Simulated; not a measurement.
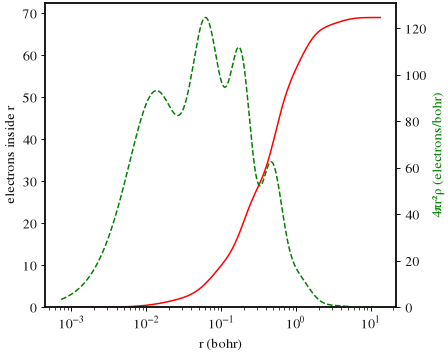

System: a free Tm atom, configuration [Xe] 4f13 6s2. The calculation used the in-house radial solver at this level: scalar-relativistic Kohn-Sham, exchange-only LDA, spin-unpolarised, spherical densities, finite nucleus.

The plot shows the number of electrons inside radius r (solid) and the radial density 4πr²ρ (dashed).

### Read the plot.

The count levels off at 69 electrons. Half of them lie within 0.417 bohr, 90 % within 1.41 bohr and 99 % within 4.44 bohr. The radial density has minima at 0.0262, 0.113 and 0.331 bohr, where the count stands at 1.9, 11.2 and 29.7; these part the shells that the density resolves.

The run behind this needed 1 s on one thread (processor not recorded).
